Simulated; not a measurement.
# Thermal expansion of KCl

Sylvite (KCl), cubic, space group Fm3̄m (No. 225), a = 6.077 Å. Computed with LDA phonons from the program in the quasi-harmonic approximation.

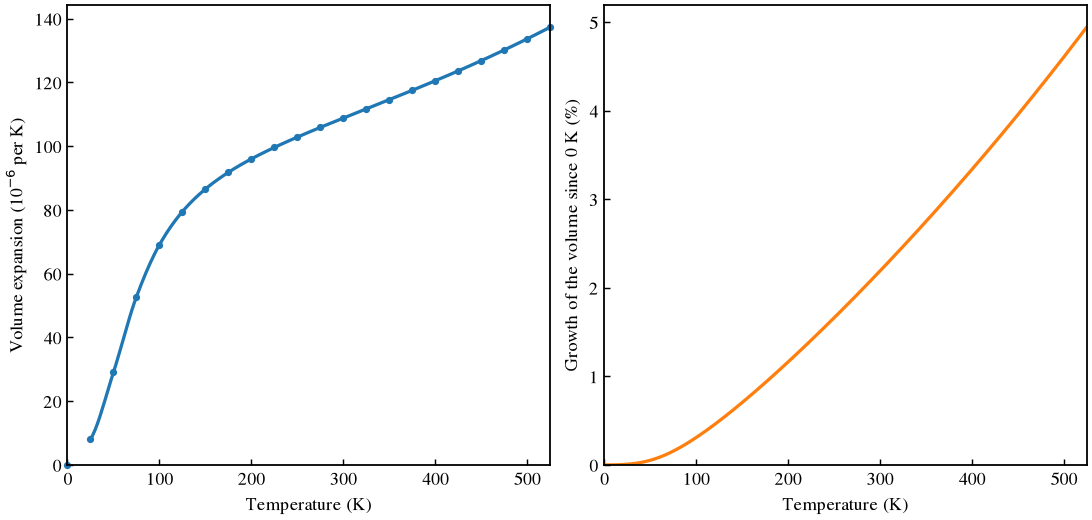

At 300 K the volume grows by 108.8 × 10⁻⁶ per kelvin, which is 36.3 × 10⁻⁶ for a length. From 0 to 525 K the volume grows by 4.94 % in all. The quasi-harmonic approximation behind this lets the phonons depend on the volume and on nothing else, which fails near melting.

The run (DFPT phonons, LDA, KCl, 2 atoms, k-mesh 8×8×8, cutoff 420 eV, q-mesh 4×4×4) took 49 s on 4 threads of Arm Neoverse V2, shared host.
